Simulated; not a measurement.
# ScPbS4: from a guess to a relaxed structure, part 3 of 3

The task: take a trial cell of ScPbS4 to zero force and stress.

DFT PBE, scalar-relativistic, plane waves, PAW. Earlier steps stand in the parts before.

### Step 4. Spin check on a coarse mesh

input.yaml reads:

```yaml
crystal:
  lattice:
    - [0.0, 3.9050176258, 3.9050176258]
    - [3.9050176258, 0.0, 3.9050176258]
    - [3.9050176258, 3.9050176258, 0.0]
  atoms:
    - { symbol: Sc, position: [0.0, 0.0, 0.0], spin: 1.0 }
    - { symbol: Pb, position: [0.25, 0.25, 0.25] }
    - { symbol: S, position: [0.6271896075, 0.6271896075, 0.1184311774] }
    - { symbol: S, position: [0.6271896075, 0.1184311774, 0.6271896075] }
    - { symbol: S, position: [0.1184311774, 0.6271896075, 0.6271896075] }
    - { symbol: S, position: [0.6271896075, 0.6271896075, 0.6271896075] }
basis:
  ecutwfc: 420
kpoints:
  mp_grid: { grid: [4, 4, 4] }
hamiltonian:
  xc: pbe
scf:
  occupations: { method: gaussian, width: 0.1 }
  lower_state_search: "off"
output:
  forces: true
  stress: true
  eigenvalues: true
  populations: true
magnetization:
  spin_polarized: true
```

The run is started by

```console
$ dft run input.yaml --threads 1 --pin off --max-ram 2048MiB --backend cpu --events-out ev --progress --plain --runs-dir out
```

The program printed, shortened:

```text
[...]
SCF converged after 26 iterations
Magnetization: 0.0032 μB (24.5016 up, 24.4984 down)
Absolute magnetization: 0.0032 μB (∫|ρ↑−ρ↓|, with the PAW one-centre terms)
Spin contamination: 0.0000 ħ² per cell (⟨S²⟩ above its minimum at these occupations)
[...]
        0.000000      -0.000000      -0.032238
  P = ⅓ Tr σ = -0.0322 GPa (-0.322 kbar)
--- Band table (eV; the first three rows and the last of 16) ---
[...]
--- Löwdin populations: 6 sites ---
  site symbol       q [e]    m [muB]
     0     Sc     10.1788     0.0010
     1     Pb     13.7638     0.0006
     2      S      6.1687     0.0003
     3      S      6.1687     0.0003
     4      S      6.1687     0.0003
     5      S      6.1687     0.0003
  spilling = 0.007813 (of n_electrons = 49.000000)
```

It took 17 s on 1 thread of Arm Neoverse V2, shared host; peak memory 0.37 GiB.

Per atom:

```csv
atom,Löwdin electrons
Sc1,10.18
Pb2,13.76
S3,6.17
S4,6.17
S5,6.17
S6,6.17
```

The Löwdin counts miss 0.38 of the 49 electrons, which the atomic orbitals do not span, so they are no charges.

The same cell is solved with trial moments on Sc. The largest site moment that stays is 0.00 μB and the cell's total 0.00 μB. The workflow keeps spin only above 0.25 μB on a site, so the next run goes without spin.

### Step 5. Relaxation on the finer mesh

The end of the coarse run is made exact in the group found at a tolerance of 0.06 Å and reduced to its primitive cell.

input.yaml, as its differences from that of step 4:

```diff
@@ -6,3 +6,3 @@
   atoms:
-    - { symbol: Sc, position: [0.0, 0.0, 0.0], spin: 1.0 }
+    - { symbol: Sc, position: [0.0, 0.0, 0.0] }
     - { symbol: Pb, position: [0.25, 0.25, 0.25] }
@@ -15,3 +15,3 @@
 kpoints:
-  mp_grid: { grid: [4, 4, 4] }
+  mp_grid: { grid: [8, 8, 8] }
 hamiltonian:
@@ -20,3 +20,2 @@
   occupations: { method: gaussian, width: 0.1 }
-  lower_state_search: "off"
 output:
@@ -25,4 +24,10 @@
   eigenvalues: true
-  populations: true
-magnetization:
-  spin_polarized: true
+  write_density: true
+  write_potential: true
+  elf: true
+  volumetric_format: npy
+relax:
+  adjacent_minimum: "off"
+  f_tol: 0.01
+  max_steps: 80
+  cell: { stress_tol: 0.05 }
```

The run is started by

```console
$ dft run input.yaml --threads 1 --pin off --max-ram 2048MiB --backend cpu --events-out ev --progress --plain --runs-dir out
```

The program printed:

```text
Warning: RAYON_NUM_THREADS=1 ignored (pool sized by the plan → 1); use --threads N
[... 10 set-up lines as earlier in the session ...]
Crystal: 6 atoms, lattice volume = 119.096 Å³
Basis set: ecut = 420 eV, 2277 PW (Γ), exchange–correlation on 80×80×80 points (8 copies of the dense FFT grid, shifted against one another)
Bands: 31, of which v1, the nominal top of the filled ones, is band 25 counted from 1 (24 counted from 0)
[... 1 set-up line as earlier in the session ...]
Space group: F-43m (ITA 216), of the structure as read, at distance tolerance 4.9e-5 Å
k-points: 29 of 512 (time reversal used)
[... 10 set-up lines as earlier in the session ...]
SCF iter   1: F=—  HF=-17648.522191 eV  |F-HF|=—  |Δ(HF+E_count)|=         —  Δρ=2.79e-3  dr2=1.40e-2  ethr=1.77e-3  ⟨swp⟩=5.7  Hψ=3916  notcnv=0
preconditioner: auto → Kerker (q_TF=auto, 2.353 Å⁻¹)  [metal: Δε(μ)=0.002 eV  Ē_g=9.853 eV  σ=0.100 eV  W_gap=0.01  n_scr=26 (ndim 8)  ℏωp=21.8 eV  f_vac=0.000  D(μ)=7.25/eV (n_scr^D=64)]
SCF iter   2: F=—  HF=-17648.521452 eV  |F-HF|=—  |Δ(HF+E_count)|=   7.39e-4  Δρ=1.55e-3  dr2=4.38e-3  ethr=2.85e-5  ⟨swp⟩=1.1  Hψ=1134  notcnv=0  defer=1
SCF iter   3: F=—  HF=-17648.521354 eV  |F-HF|=—  |Δ(HF+E_count)|=   9.80e-5  Δρ=2.25e-4  dr2=6.71e-5  ethr=8.94e-6  ⟨swp⟩=2.7  Hψ=1302  notcnv=0  defer=1
SCF iter   4: F=—  HF=-17648.521363 eV  |F-HF|=—  |Δ(HF+E_count)|=   9.23e-6  Δρ=5.01e-5  dr2=5.59e-6  ethr=1.37e-7  ⟨swp⟩=2.6  Hψ=1471  notcnv=0  defer=1
SCF iter   5: F=—  HF=-17648.521363 eV  |F-HF|=—  |Δ(HF+E_count)|=   1.98e-7  Δρ=1.85e-5  dr2=8.08e-7  ethr=1.14e-8  ⟨swp⟩=2.4  Hψ=1170  notcnv=0  defer=1
SCF iter   6: F=-17648.521363 eV  HF=-17648.521363 eV  |F-HF|=8.79e-9  |Δ(HF+E_count)|=   2.20e-8  Δρ=2.70e-6  dr2=1.50e-8  ethr=2.04e-10  ⟨swp⟩=8.9  Hψ=6540  notcnv=0
SCF 1 converged in 6 iterations: F = -17648.521363 eV  dr2 = 1.50e-8
relax step   1: F+E_penalty+E_count = -17648.52136273 eV  Δ(F+E_penalty+E_count) = +0.000e0 eV  max|allowed force component| = 5.337e-4 eV/Å  Δτ_max = 0.0000 Å  P = -0.699 GPa  Ω = 119.096 Å³  (6 SCF iters, dr2 threshold 1.00e-7 eV, accepted)
Crystal: 6 atoms, lattice volume = 117.531 Å³
[... 2 set-up lines as earlier in the session ...]
iter 1 solved again at ethr=4.10e-5 eV; its pass at ethr=3.10e-3 eV (dr2=2.01e-2 eV) is discarded
SCF iter   1: F=—  HF=-17648.526226 eV  |F-HF|=—  |Δ(HF+E_count)|=         —  Δρ=2.32e-3  dr2=1.98e-2  ethr=4.10e-5  ⟨swp⟩=1.1  Hψ=4200  notcnv=0
preconditioner: auto → Kerker (q_TF=auto, 2.358 Å⁻¹)  [metal: Δε(μ)=0.028 eV  Ē_g=9.899 eV  σ=0.100 eV  W_gap=0.15  n_scr=26 (ndim 8)  ℏωp=21.9 eV  f_vac=0.000  D(μ)=7.16/eV (n_scr^D=64)]
SCF iter   2: F=—  HF=-17648.524899 eV  |F-HF|=—  |Δ(HF+E_count)|=   1.33e-3  Δρ=1.13e-3  dr2=5.19e-3  ethr=4.05e-5  ⟨swp⟩=1.0  Hψ=900  notcnv=0
SCF iter   3: F=—  HF=-17648.524402 eV  |F-HF|=—  |Δ(HF+E_count)|=   4.97e-4  Δρ=1.32e-4  dr2=2.56e-5  ethr=1.06e-5  ⟨swp⟩=1.6  Hψ=927  notcnv=0
SCF iter   4: F=—  HF=-17648.524423 eV  |F-HF|=—  |Δ(HF+E_count)|=   2.16e-5  Δρ=3.17e-5  dr2=7.95e-7  ethr=5.22e-8  ⟨swp⟩=2.1  Hψ=1257  notcnv=0
iter 5 did not close the SCF: its close was put off for the readings that it lacked (scf_convergence_deferred on its scf_iter line)
SCF iter   5: F=-17648.524424 eV  HF=-17648.524424 eV  |F-HF|=1.88e-8  |Δ(HF+E_count)|=   1.64e-7  Δρ=8.10e-6  dr2=6.12e-8  ethr=1.62e-9  ⟨swp⟩=2.2  Hψ=1570  notcnv=0
SCF iter   6: F=-17648.524424 eV  HF=-17648.524424 eV  |F-HF|=6.29e-10  |Δ(HF+E_count)|=   2.96e-8  Δρ=1.38e-6  dr2=3.84e-9  ethr=1.25e-10  ⟨swp⟩=6.0  Hψ=5363  notcnv=0
SCF 2 converged in 6 iterations: F = -17648.524424 eV  dr2 = 3.84e-9
relax step   2: F+E_penalty+E_count = -17648.52442353 eV  Δ(F+E_penalty+E_count) = -3.061e-3 eV  max|allowed force component| = 7.788e-3 eV/Å  Δτ_max = 0.0016 Å  P = +0.100 GPa  Ω = 117.531 Å³  energy of the carried Pulay correction = +1.345e-4 eV  (6 SCF iters, dr2 threshold 6.00e-7 eV, accepted)
Crystal: 6 atoms, lattice volume = 117.733 Å³
iter 1 solved again at ethr=6.91e-7 eV; its pass at ethr=3.10e-3 eV (dr2=3.38e-4 eV) is discarded
SCF iter   1: F=—  HF=-17648.524508 eV  |F-HF|=—  |Δ(HF+E_count)|=         —  Δρ=2.99e-4  dr2=3.29e-4  ethr=6.91e-7  ⟨swp⟩=1.3  Hψ=4023  notcnv=0
preconditioner: auto → Kerker (q_TF=auto, 2.357 Å⁻¹)  [metal: Δε(μ)=0.004 eV  Ē_g=9.888 eV  σ=0.100 eV  W_gap=0.02  n_scr=26 (ndim 8)  ℏωp=21.9 eV  f_vac=0.000  D(μ)=7.41/eV (n_scr^D=64)]
SCF iter   2: F=—  HF=-17648.524489 eV  |F-HF|=—  |Δ(HF+E_count)|=   1.89e-5  Δρ=1.46e-4  dr2=8.67e-5  ethr=6.71e-7  ⟨swp⟩=1.0  Hψ=900  notcnv=0
SCF iter   3: F=—  HF=-17648.524500 eV  |F-HF|=—  |Δ(HF+E_count)|=   1.13e-5  Δρ=1.72e-5  dr2=3.87e-7  ethr=1.77e-7  ⟨swp⟩=1.6  Hψ=928  notcnv=0
SCF iter   4: F=—  HF=-17648.524498 eV  |F-HF|=—  |Δ(HF+E_count)|=   1.96e-6  Δρ=4.05e-6  dr2=1.60e-8  ethr=7.91e-10  ⟨swp⟩=2.3  Hψ=1398  notcnv=0
iter 5 did not close the SCF: its close was put off for the readings that it lacked (scf_convergence_deferred on its scf_iter line)
SCF iter   5: F=-17648.524498 eV  HF=-17648.524498 eV  |F-HF|=9.09e-11  |Δ(HF+E_count)|=   1.81e-9  Δρ=1.11e-6  dr2=1.49e-9  ethr=3.27e-11  ⟨swp⟩=2.7  Hψ=1569  notcnv=0
SCF iter   6: F=-17648.524498 eV  HF=-17648.524498 eV  |F-HF|=1.82e-11  |Δ(HF+E_count)|=  4.44e-10  Δρ=2.09e-7  dr2=9.59e-11  ethr=3.03e-12  ⟨swp⟩=4.2  Hψ=4552  notcnv=0
SCF 3 converged in 6 iterations: F = -17648.524498 eV  dr2 = 9.59e-11
relax step   3: F+E_penalty+E_count = -17648.52449825 eV  Δ(F+E_penalty+E_count) = -7.471e-5 eV  max|allowed force component| = 2.674e-3 eV/Å  Δτ_max = 0.0009 Å  P = -0.005 GPa  Ω = 117.733 Å³  energy of the carried Pulay correction = +1.170e-4 eV  (6 SCF iters, dr2 threshold 2.49e-8 eV, accepted)
[... 1 set-up line as earlier in the session ...]
iter 1 solved again at ethr=2.55e-8 eV; its pass at ethr=3.10e-3 eV (dr2=1.25e-5 eV) is discarded
SCF iter   1: F=—  HF=-17648.524362 eV  |F-HF|=—  |Δ(HF+E_count)|=         —  Δρ=1.16e-5  dr2=2.64e-8  ethr=2.55e-8  ⟨swp⟩=3.2  Hψ=6626  notcnv=0
preconditioner: auto → Kerker (q_TF=auto, 2.357 Å⁻¹)  [metal: Δε(μ)=0.004 eV  Ē_g=9.886 eV  σ=0.100 eV  W_gap=0.02  n_scr=26 (ndim 8)  ℏωp=21.9 eV  f_vac=0.000  D(μ)=7.38/eV (n_scr^D=64)]
SCF iter   2: F=—  HF=-17648.524381 eV  |F-HF|=—  |Δ(HF+E_count)|=   1.94e-5  Δρ=6.04e-6  dr2=6.48e-9  ethr=5.38e-11  ⟨swp⟩=2.0  Hψ=1599  notcnv=0
SCF iter   3: F=—  HF=-17648.524381 eV  |F-HF|=—  |Δ(HF+E_count)|=   7.16e-9  Δρ=7.57e-7  dr2=1.78e-10  ethr=1.32e-11  ⟨swp⟩=2.2  Hψ=1403  notcnv=0
iter 4 did not close the SCF: its close was put off for the readings that it lacked (scf_convergence_deferred on its scf_iter line)
SCF iter   4: F=-17648.524381 eV  HF=-17648.524381 eV  |F-HF|=3.64e-12  |Δ(HF+E_count)|=  9.46e-11  Δρ=7.61e-8  dr2=8.08e-12  ethr=1.00e-12  ⟨swp⟩=2.0  Hψ=949  notcnv=0
iter 5 did not close the SCF: its close was put off for the readings that it lacked (scf_convergence_deferred on its scf_iter line)
SCF iter   5: F=-17648.524381 eV  HF=-17648.524381 eV  |F-HF|=3.64e-12  |Δ(HF+E_count)|=    0.00e0  Δρ=2.28e-8  dr2=1.09e-12  ethr=1.00e-12  ⟨swp⟩=1.0  Hψ=899  notcnv=0
iter 6 did not close the SCF: its close was put off for the readings that it lacked (scf_convergence_deferred on its scf_iter line)
SCF iter   6: F=-17648.524381 eV  HF=-17648.524381 eV  |F-HF|=7.28e-12  |Δ(HF+E_count)|=  7.28e-12  Δρ=5.16e-9  dr2=4.09e-14  ethr=1.00e-12  ⟨swp⟩=1.0  Hψ=899  notcnv=0
iter 7 did not close the SCF: its close was put off for the readings that it lacked (scf_convergence_deferred on its scf_iter line)
SCF iter   7: F=-17648.524381 eV  HF=-17648.524381 eV  |F-HF|=1.09e-11  |Δ(HF+E_count)|=  1.46e-11  Δρ=1.38e-9  dr2=1.99e-15  ethr=1.00e-12  ⟨swp⟩=1.0  Hψ=899  notcnv=0
SCF iter   8: F=-17648.524381 eV  HF=-17648.524381 eV  |F-HF|=7.28e-12  |Δ(HF+E_count)|=  7.28e-12  Δρ=3.41e-10  dr2=2.44e-16  ethr=1.00e-12  ⟨swp⟩=2.7  Hψ=2454  notcnv=0
SCF 4 converged in 8 iterations: F = -17648.524381 eV  dr2 = 2.44e-16
relax step   4: F+E_penalty+E_count = -17648.52438131 eV  Δ(F+E_penalty+E_count) = +1.169e-4 eV  max|allowed force component| = 2.675e-3 eV/Å  Δτ_max = 0.0000 Å  P = -0.005 GPa  Ω = 117.733 Å³  stress off target by 5.46e-3 GPa  SCF on the basis re-selected at this cell (its energy is not comparable with the rows above)  (8 SCF iters)
basis re-selected at this cell: Δ(F+E_penalty+E_count) = +1.169e-4 eV, ΔP = -0.000 GPa vs the last step (what re-selecting the basis moved, of the pressure what is left beyond the Pulay correction that the steps carried, after the strain that the cell walked since its last selection, with what the two solves' SCF thresholds leave and, on support functions, any second-order correction that the steps lacked; it is no measure of the basis error at this ecutwfc). This SCF's stress stands 5.46e-3 GPa from its target on what of the cell is left free (relax.cell.stress_tol is 5.00e-2 GPa) and its largest allowed force component is 2.68e-3 eV/Å (relax.f_tol is 1.00e-2 eV/Å): within both
SCF converged after 8 iterations
Free energy (F): -17648.524381 eV
Harris-Foulkes:  -17648.524381 eV  (|F-HF|=7.28e-12)
Internal energy: -17648.487481 eV  (E = F + TS)
E sigma→0 (E₀):  -17648.505931 eV
Entropy (-TS):   -0.036900 eV (-6.150 meV/atom)
Fermi energy:    10.226199 eV
--- Per-component energies (eV) ---
  E_band       = -144.909033
  E_kinetic    = 968.174427
  E_local      = -2117.419985  (includes V_loc(G=0)·N_el)
  E_nonlocal   = 550.573164
  E_hartree    = 765.623712
  E_xc         = -710.982964
  E_vxc        = -608.182594  (∫ρ·V_xc dr)
  E_paw        = -13760.971261  (= ΣΔE_a)
  E_vpaw       = -469.301530  (= ΣTr[D̂ρ^β])
  E_aug_tail   = 0.000061  (compensation charges beyond the density's cutoff)
  E_ewald      = -3343.484635
  E_smearing   = -0.036900  (= −TS)
  E_closure    = -0.000000  (closes the sum)
  Σ components = -17648.524381   (vs F -17648.524381, Δ=0.00e0)
--- Forces (eV/Å), atoms counted from 1 ---
  atom   1  Sc     0.00000000    -0.00000000    -0.00000000
  atom   2  Pb    -0.00000000     0.00000000     0.00000000
  atom   3  S     -0.00267550    -0.00267550     0.00267550
  atom   4  S     -0.00267550     0.00267550    -0.00267550
  atom   5  S      0.00267550    -0.00267550    -0.00267550
  atom   6  S      0.00267550     0.00267550     0.00267550
  max |Σ_I F_I| component: 7.33e-17 eV/Å
--- Stress (GPa, compression-positive) ---
       -0.005462       0.000000       0.000000
        0.000000      -0.005462      -0.000000
        0.000000      -0.000000      -0.005462
  P = ⅓ Tr σ = -0.0055 GPa (-0.055 kbar)
--- Band table (eV; the first three rows and the last of 29) ---
  k-point 0: bands = ["-40.6856", "-19.2794", "-19.2794", "-19.2794", "-7.0810", "-7.0810", "-7.0810", "-7.0632", "-7.0632", "-5.7711", "-1.8061", "-1.8061", "-1.8061", "1.7282", "2.8417", "4.1964", "4.1964", "4.1964", "5.6707", "5.6707", "9.7087", "9.7087", "9.7087", "10.6523", "10.6523", "10.6523", "11.8799", "11.8799", "11.9044", "11.9044", "11.9044"]
  k-point 1: bands = ["-40.6856", "-19.2796", "-19.2794", "-19.2794", "-7.0823", "-7.0805", "-7.0805", "-7.0637", "-7.0637", "-5.6924", "-2.0618", "-1.8195", "-1.8195", "1.7559", "2.8491", "4.2839", "4.2839", "4.6143", "5.6683", "5.6683", "9.4076", "9.7509", "9.7509", "10.3655", "10.3655", "10.6617", "11.4218", "11.6862", "11.6862", "11.9193", "11.9968"]
  k-point 2: bands = ["-40.6856", "-19.2802", "-19.2795", "-19.2795", "-7.0852", "-7.0795", "-7.0795", "-7.0647", "-7.0647", "-5.4696", "-2.6373", "-1.8511", "-1.8511", "1.6148", "3.2406", "4.4654", "4.4654", "5.4170", "5.7745", "5.7745", "9.1420", "9.1468", "9.1468", "10.2714", "10.4769", "10.4769", "10.6845", "11.4390", "11.4390", "11.8756", "11.9723"]
  k-point 28: bands = ["-40.6856", "-19.2805", "-19.2803", "-19.2799", "-7.0917", "-7.0865", "-7.0750", "-7.0702", "-7.0648", "-4.3738", "-4.0142", "-2.1844", "-2.1119", "1.2757", "4.6096", "4.7733", "4.8306", "6.7883", "6.9137", "7.0131", "7.3312", "7.4848", "9.1909", "9.3418", "9.8826", "10.1918", "10.4288", "11.0458", "11.4991", "11.7439", "11.8122"]
--- Relaxed structure (3 steps of the walk, 3 accepted, 1 SCFs on fresh bases) ---
  F+E_penalty+E_count = -17648.52438131 eV   max|allowed force component| = 2.675e-3 eV/Å   (the final SCF, on the basis selected at the relaxed cell)
  cell:  # Å, volume = 117.7329 Å³
    - [2.445778575789883e-33, 3.8900563814264553, 3.8900563814264553]
    - [3.8900563814264553, -6.216353880132619e-33, 3.8900563814264553]
    - [3.8900563814264553, 3.8900563814264553, -1.1311725913028209e-32]
  atoms:
    - { symbol: Sc, position: [-2.1993987279155827e-17, -2.1970850333385463e-17, -2.1947713387615092e-17] }
    - { symbol: Pb, position: [0.24999999999999997, 0.24999999999999997, 0.24999999999999997] }
    - { symbol: S, position: [0.6271351192856693, 0.6271351192856693, 0.11859464214299231] }
    - { symbol: S, position: [0.6271351192856693, 0.11859464214299231, 0.6271351192856693] }
    - { symbol: S, position: [0.11859464214299231, 0.6271351192856693, 0.6271351192856693] }
    - { symbol: S, position: [0.6271351192856693, 0.6271351192856693, 0.6271351192856693] }
```

Run time: 39 s. Hardware: 1 thread of Arm Neoverse V2, shared host; peak memory 0.41 GiB.

The steps of the relaxation:

| step | energy from step 1 (eV/cell) | largest force component (eV/Å) | pressure (GPa) | volume (Å³) |
| --- | --- | --- | --- | --- |
| 1 | 0.0000 | 0.0005 | -0.70 | 119.10 |
| 2 | -0.0031 | 0.0078 | 0.10 | 117.53 |
| 3 | -0.0031 | 0.0027 | -0.01 | 117.73 |
| 4 | -0.0030 | 0.0027 | -0.01 | 117.73 |

Step 1 is the start. Step 4 repeats the geometry before it on a plane-wave basis chosen anew for that cell, so its energy need not be comparable with the rows above.

Lengths and angles in the start's conventional setting:

|  | before | after | change |
| --- | --- | --- | --- |
| a (Å) | 7.810 | 7.780 | -0.4 % |
| b (Å) | 7.810 | 7.780 | -0.4 % |
| c (Å) | 7.810 | 7.780 | -0.4 % |
| volume (Å³/atom) | 19.85 | 19.62 | -1.1 % |
| shortest distance (Å) | 2.713 | 2.704 | -0.3 % |
| space group (0.01 Å) | F-43m | F-43m | same |

The run keeps the 24 symmetry operations of the start, so it could not have lowered the symmetry.

Axes a, b and c in the maps are those of this run's conventional cell (a, b, c = 7.780, 7.780, 7.780 Å).

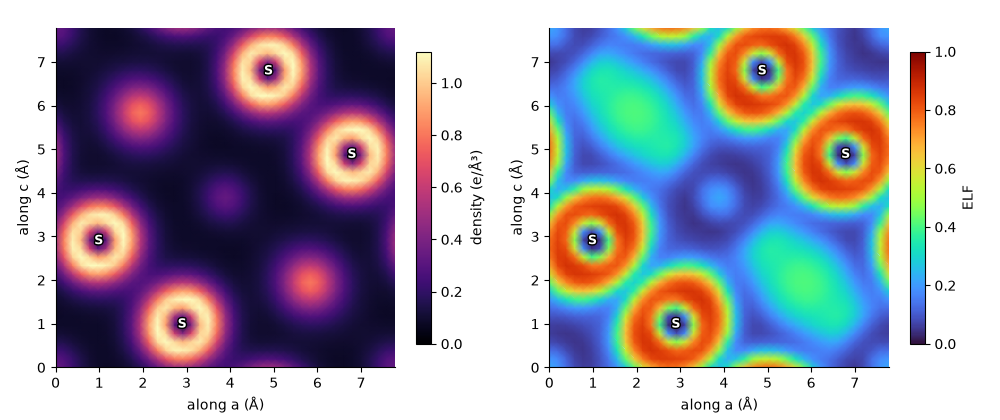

Density (left) and ELF (right) in a lattice plane of the grid's cell (edges 7.78 and 7.78 Å, at 0.127 of the third edge), which holds S. Only atoms in the plane are labelled. Both are smooth fields of the valence electrons: close to the nuclei they are not physical.

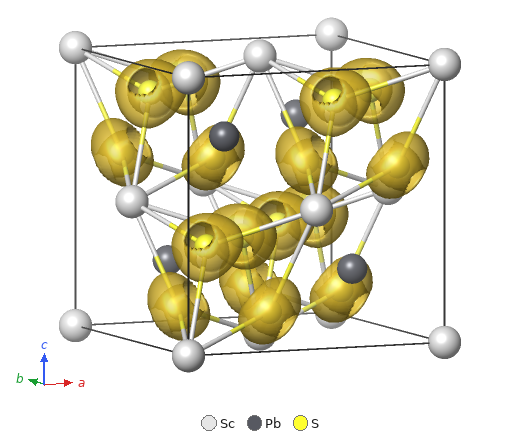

Surface of ELF = 0.82, drawn in one cell.

Outside the cores ELF peaks at 0.88 beside S, off the lines to its neighbours, 0.8 Å from S.

### Step 6. Summary of results

What follows sums up all 3 parts. Changes of volume or cell count from the first structure of part 1.

| quantity | value |
| --- | --- |
| symmetry at the end (tolerance 0.05 Å) | space group F-43m (No. 216) |
| conventional cell | a = 7.780 Å, b = 7.780 Å, c = 7.780 Å, α = 90.00°, β = 90.00°, γ = 90.00° |
| volume | 19.62 Å³/atom |
| energy over the elements | +0.33 eV/atom |
| gap on the mesh | none (metal) |

In words: The space group F-43m (No. 216) is kept, and the volume per atom shrinks by 27.3 % from the first guess. With a positive formation energy it can't be a ground state. No finished test with a distortion of lower symmetry is shown, so the end may be a saddle point. Spin-orbit coupling is left out for Pb. A spin-polarised run here lost its starting moments, which speaks against magnetism, though one start doesn't rule it out. Other magnetic orders were not searched.
